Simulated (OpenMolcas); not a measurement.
**Pd⁴⁺ among point charges: CASSCF and CASPT2 levels and susceptibility**

Aim: the splitting of the states of Pd⁴⁺ in the field of 6 point charges, its lowest levels with spin-orbit coupling and its magnetic susceptibility.

Program: OpenMolcas 26.06. Level of theory: state-averaged CASSCF and CASPT2, spin-orbit coupling by RASSI with atomic mean-field integrals. These are calculated values, not measurements, unless marked.

## Step 1: Starting point

* Species: Pd⁴⁺ (palladium, Z = 46, 42 electrons)
* Basis: ANO-RCC-VDZP [6s5p3d1f], 43 functions
* Scalar Hamiltonian: DKH2, point nucleus
* Inactive shells: 1s 2s 2p 3s 3p 3d 4s 4p
* Active space: 6 electrons in 5 orbitals (4d)
* Some configurations of this space: 4d6
* Orbitals: optimised for each spin and parity, averaged over all roots

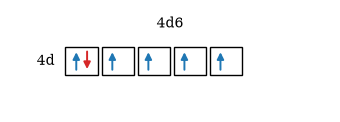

The shells outside the core, filled by Hund's rule for the drawing.

The ion sits among 6 point charges of -1.5 e arranged as a tetragonal octahedron (D4h), 2.03 Å from the ion, with the axial distance 2.294 Å.

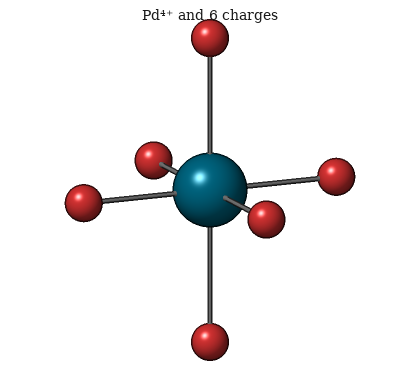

The ion and the point charges (red).

Each step is its own input file, run in one work folder so that later steps find the files of earlier ones. Labels, J, g values, rates, χT and fits are worked out afterwards by a script from the matrices that RASSI stores. The input lists half of the charges; inversion (Group=XYZ) makes the rest.

## Step 2: Basis and integrals

Input file a.inp:

```
&GATEWAY
Coord
1

Pd 0.0 0.0 0.0
Basis=ANO-RCC-VDZP
Group=XYZ
NoMove
AngMom=0.0 0.0 0.0
AMFI
XField
3 Angstrom 0
2.030000 0.000000 0.000000 -1.500000
0.000000 2.030000 0.000000 -1.500000
0.000000 0.000000 2.293900 -1.500000
&SEWARD
```

Started as:

```bash
> OMP_NUM_THREADS=1 MOLCAS_MEM=1689 MOLCAS_PROJECT=a pymolcas a.inp > a.log
```

Standard output:

```text
Basis set label: PD.ANO-RCC...6S5P3D1F.

      Electronic valence basis set:
      ------------------
      Associated Effective Charge  46.000000 au
      Associated Actual Charge     46.000000 au
      Nuclear Model: Point charge

      Shell  nPrim  nBasis  Cartesian Spherical Contaminant
         s      21       6        X
         p      18       5        X
         d      13       3                 X
         f       6       1                 X
                  Relativistic Douglas-Kroll-Hess integrals:
                    - DKH order of Hamiltonian: 2
                    - DKH order of Properties : 0
                  Atomic mean-field integrals
```

## Step 3: CASSCF: quintets of even parity, 5 roots

Input file a.inp:

```
&RASSCF
FileOrb=start.orb
Symmetry=1
Spin=5
nActEl=6 0 0
Inactive=9 9
Ras2=5 0
CIRoot=5 5 1
SDav=5
CIMx=300
Iter=120 100
PrWF=0.3
OrbListing=Nothing
MaxOrb=0
>>> COPY $Project.JobIph JOB001
```

start.orb holds the contracted functions of the basis, ordered by shell, or the orbitals of the step before.

Standard output, shortened:

```text
[...]
      Number of active orbitals                  5
[...]
      Spin quantum number                      2.0
[...]
      Active orbitals                            5   0
[...]
      Number of CSFs                             5
      Number of root(s) required                 5
[...]
      Convergence after  7 iterations
[...]
      Natural orbitals and occupation numbers for root  1
      sym 1:   1.000000   2.000000   1.000000   1.000000   1.000000
      Natural orbitals and occupation numbers for root  2
      sym 1:   2.000000   1.000000   1.000000   1.000000   1.000000
      Natural orbitals and occupation numbers for root  3
      sym 1:   2.000000   1.000000   1.000000   1.000000   1.000000
::    RASSCF root number  1 Total energy:  -5047.20144774
::    RASSCF root number  2 Total energy:  -5047.20144774
::    RASSCF root number  3 Total energy:  -5047.19132737
::    RASSCF root number  4 Total energy:  -5047.19037582
::    RASSCF root number  5 Total energy:  -5047.17119307
```

## Step 4: Reference wave functions, triplets of even parity, 45 roots

Input file a.inp:

```
&RASSCF
FileOrb=start.orb
Symmetry=1
Spin=3
nActEl=6 0 0
Inactive=9 9
Ras2=5 0
CIRoot=45 45 1
SDav=45
CIMx=300
Iter=120 100
PrWF=0.3
OrbListing=Nothing
MaxOrb=0
>>> COPY $Project.JobIph JOB002
```

Started as:

```bash
> OMP_NUM_THREADS=1 MOLCAS_MEM=1689 MOLCAS_PROJECT=a pymolcas a.inp > a.log
```

Standard output, shortened:

```text
[...]
      Number of active orbitals                  5
[...]
      Spin quantum number                      1.0
[...]
      Active orbitals                            5   0
[...]
      Number of CSFs                            45
      Number of root(s) required                45
[...]
      Convergence after  7 iterations
[...]
      Natural orbitals and occupation numbers for root  1
      sym 1:   1.829971   1.791529   1.023686   1.132399   0.222415
      Natural orbitals and occupation numbers for root  2
      sym 1:   1.829971   1.791529   1.132399   1.023686   0.222415
      Natural orbitals and occupation numbers for root  3
      sym 1:   1.785583   1.785583   1.128919   0.297521   1.002394
::    RASSCF root number  1 Total energy:  -5047.11310699
::    RASSCF root number  2 Total energy:  -5047.11310699
::    RASSCF root number  3 Total energy:  -5047.10711773
[...]
::    RASSCF root number 27 Total energy:  -5047.06267840
::    RASSCF root number 28 Total energy:  -5047.05938419
::    RASSCF root number 29 Total energy:  -5047.05721981
::    RASSCF root number 30 Total energy:  -5047.05721981
```

## Step 5: Reference wave functions, singlets of even parity, 50 roots

Input file a.inp:

```
&RASSCF
FileOrb=start.orb
Symmetry=1
Spin=1
nActEl=6 0 0
Inactive=9 9
Ras2=5 0
CIRoot=50 50 1
SDav=50
CIMx=300
Iter=120 100
PrWF=0.3
OrbListing=Nothing
MaxOrb=0
>>> COPY $Project.JobIph JOB003
```

Standard output, shortened:

```text
[...]
      Number of active orbitals                  5
[...]
      Spin quantum number                      0.0
[...]
      Active orbitals                            5   0
[...]
      Number of CSFs                            50
      Number of root(s) required                50
[...]
      Convergence after  7 iterations
[...]
      Natural orbitals and occupation numbers for root  1
      sym 1:   1.895423   1.888977   0.192658   1.895423   0.127519
      Natural orbitals and occupation numbers for root  2
      sym 1:   0.983157   1.870148   1.916452   1.055027   0.175216
      Natural orbitals and occupation numbers for root  3
      sym 1:   1.055027   1.870148   0.983157   1.916452   0.175216
::    RASSCF root number  1 Total energy:  -5047.07537919
::    RASSCF root number  2 Total energy:  -5047.06680360
::    RASSCF root number  3 Total energy:  -5047.06680360
[...]
::    RASSCF root number 27 Total energy:  -5046.99968401
::    RASSCF root number 28 Total energy:  -5046.98855485
::    RASSCF root number 29 Total energy:  -5046.98400707
::    RASSCF root number 30 Total energy:  -5046.98400707
```

## Step 6: State interaction with spin-orbit coupling

Input file a.inp:

```
&RASSI
NrOfJobIphs=3 5 45 50
1 2 3 4 5
1 2 3 4 5 6 7 8 9 10 11 12 13 14 15 16 17 18 19 20 21 22 23 24 25 26 27
28 29 30 31 32 33 34 35 36 37 38 39 40 41 42 43 44 45
1 2 3 4 5 6 7 8 9 10 11 12 13 14 15 16 17 18 19 20 21 22 23 24 25 26 27
28 29 30 31 32 33 34 35 36 37 38 39 40 41 42 43 44 45 46 47 48 49 50
IphNames
JOB001
JOB002
JOB003
EJob
SpinOrbit
DIPRint=1.0
SOCoupling=1000.0
Subsets=2
Property=9
'ANGMOM' 1 'ANGMOM' 2 'ANGMOM' 3 'MLTPL  1' 1 'MLTPL  1' 2 'MLTPL  1' 3
'AMFI' 1 'AMFI' 2 'AMFI' 3
SOProperty=3
'ANGMOM' 1 'ANGMOM' 2 'ANGMOM' 3
```

Standard output, shortened:

```text
SPIN-FREE ENERGIES:
  (Shifted by EMIN (a.u.) =      -5047.2014477407)
 SF State       Relative EMIN(au)   Rel lowest level(eV)    D:o, cm**(-1)      L_eff
     1             0.0000000000        0.0000000000              0.0000         2.0
     2             0.0000000000        0.0000000000              0.0000         2.0
     3             0.0101203672        0.2753892196           2221.1639         2.0
     4             0.0110719226        0.3012823627           2430.0061         2.0
     5             0.0302546701        0.8232715130           6640.1326         2.0
     6             0.0883407535        2.4038743649          19388.5543         4.3
     7             0.0883407535        2.4038743649          19388.5543         4.3
     8             0.0943300153        2.5668504808          20703.0453         4.5
     9             0.0945697931        2.5733751669          20755.6705         4.5
    10             0.0989661818        2.6930069988          21720.5663         4.8
[...]
Eigenvalues of complex Hamiltonian:
   -----------------------------------
  (Shifted by EMIN (a.u.) =      -5047.2014477407)
 SO State       Relative EMIN(au)   Rel lowest level(eV)    D:o, cm**(-1)     J-value
     1            -0.0080641818        0.0000000000              0.0000         3.4
     2            -0.0076778532        0.0105125357             84.7893         2.9
     3            -0.0076778532        0.0105125357             84.7893         2.9
     4            -0.0073536632        0.0193341957            155.9408         3.3
     5            -0.0069790361        0.0295283190            238.1620         3.4
     6            -0.0069790361        0.0295283190            238.1620         3.4
     7            -0.0067962366        0.0345025458            278.2818         3.8
     8            -0.0003466233        0.2100054664           1693.8083         2.9
     9             0.0010376658        0.2476738900           1997.6246         2.6
    10             0.0010376658        0.2476738900           1997.6246         2.6
    11             0.0041629198        0.3327163853           2683.5386         1.6
[...]
```

These steps took 21 s in all on 1 thread, shared host.

Spin-free states, with their symmetry labels:

```tsv
state	degeneracy	E (cm-1)	free-ion L (%)
5E	2	0	D (100)
5B2	1	2221	D (100)
5A1	1	2430	D (100)
5B1	1	6640	D (100)
3E	2	19389	H (69)
3A2	1	20703	H (76)
3B2	1	20756	H (66)
3E	2	21721	H (90)
3A2	1	21874	H (61)
3E	2	22521	H (66)
3B1	1	23565	H (74)
3A1	1	23958	H (96)
3E	2	25014	P (42)
3B2	1	25410	G (35)
3A2	1	25642	P (66)
3E	2	26647	H (37)
3E	2	26888	F (47)
3B1	1	26991	F (83)
1A1	1	27669	I (54)
3E	2	27972	G (45)
3B2	1	28025	F (58)
3A1	1	28571	G (100)
3A2	1	28831	H (47)
1E	2	29551	I (69)
```

With spin-orbit coupling:

```json
{"E (cm-1)": "0.0", "Degeneracy": "1", "Label": "B2", "2S+1": "5", "g": ""}
{"E (cm-1)": "84.8", "Degeneracy": "2", "Label": "E", "2S+1": "5", "g": "0.00 0.00 6.52"}
{"E (cm-1)": "155.9", "Degeneracy": "1", "Label": "B1", "2S+1": "5", "g": ""}
{"E (cm-1)": "238.2", "Degeneracy": "2", "Label": "E", "2S+1": "5", "g": "0.00 0.00 0.65"}
{"E (cm-1)": "278.3", "Degeneracy": "1", "Label": "A1", "2S+1": "5", "g": ""}
{"E (cm-1)": "1694", "Degeneracy": "1", "Label": "A2", "2S+1": "5", "g": ""}
{"E (cm-1)": "1998", "Degeneracy": "2", "Label": "E", "2S+1": "5", "g": "0.00 0.00 5.10"}
{"E (cm-1)": "2684", "Degeneracy": "1", "Label": "A1", "2S+1": "5", "g": ""}
{"E (cm-1)": "2757", "Degeneracy": "1", "Label": "A2", "2S+1": "5", "g": ""}
{"E (cm-1)": "3651", "Degeneracy": "2", "Label": "E", "2S+1": "5", "g": "0.00 0.00 5.21"}
{"E (cm-1)": "3764", "Degeneracy": "1", "Label": "B2", "2S+1": "5", "g": ""}
{"E (cm-1)": "4155", "Degeneracy": "1", "Label": "B1", "2S+1": "5", "g": ""}
{"E (cm-1)": "4321", "Degeneracy": "1", "Label": "B2", "2S+1": "5", "g": ""}
{"E (cm-1)": "4690", "Degeneracy": "2", "Label": "E", "2S+1": "5", "g": "0.00 0.00 3.66"}
{"E (cm-1)": "4772", "Degeneracy": "1", "Label": "A1", "2S+1": "5", "g": ""}
{"E (cm-1)": "8125", "Degeneracy": "1", "Label": "B1", "2S+1": "5", "g": ""}
{"E (cm-1)": "8251", "Degeneracy": "2", "Label": "E", "2S+1": "5", "g": "0.00 0.00 2.36"}
{"E (cm-1)": "8564", "Degeneracy": "1", "Label": "A1", "2S+1": "5", "g": ""}
{"E (cm-1)": "8576", "Degeneracy": "1", "Label": "A2", "2S+1": "5", "g": ""}
{"E (cm-1)": "19146", "Degeneracy": "1", "Label": "B1", "2S+1": "3", "g": ""}
{"E (cm-1)": "19461", "Degeneracy": "1", "Label": "A1", "2S+1": "3", "g": ""}
{"E (cm-1)": "19678", "Degeneracy": "2", "Label": "E", "2S+1": "3", "g": "0.00 0.00 2.04"}
{"E (cm-1)": "19751", "Degeneracy": "1", "Label": "B2", "2S+1": "3", "g": ""}
{"E (cm-1)": "20878", "Degeneracy": "1", "Label": "A1", "2S+1": "3", "g": ""}
```

The table of states holds 24 of 76 computed; the rest, higher up, is left out. Principal g values are given for doublets only; a zero marks a field direction without first-order Zeeman splitting.

Powder χT (cm³ K/mol): 0.14 at 2 K, 0.36 at 5 K, 0.72 at 10 K, 1.43 at 20 K, 3.13 at 50 K, 4.21 at 100 K, 4.57 at 150 K, 4.72 at 200 K, 4.80 at 250 K, 4.85 at 300 K.

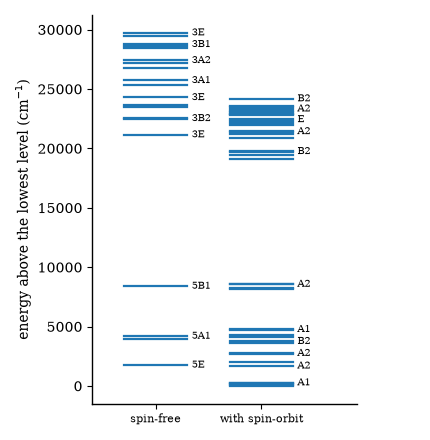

The states in the field without (left) and with (right) spin-orbit coupling.

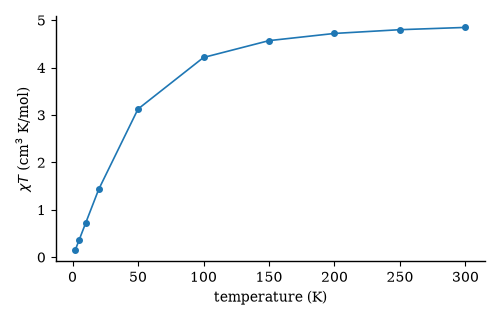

χT against temperature.

(Part 1 of 2 ends here.)
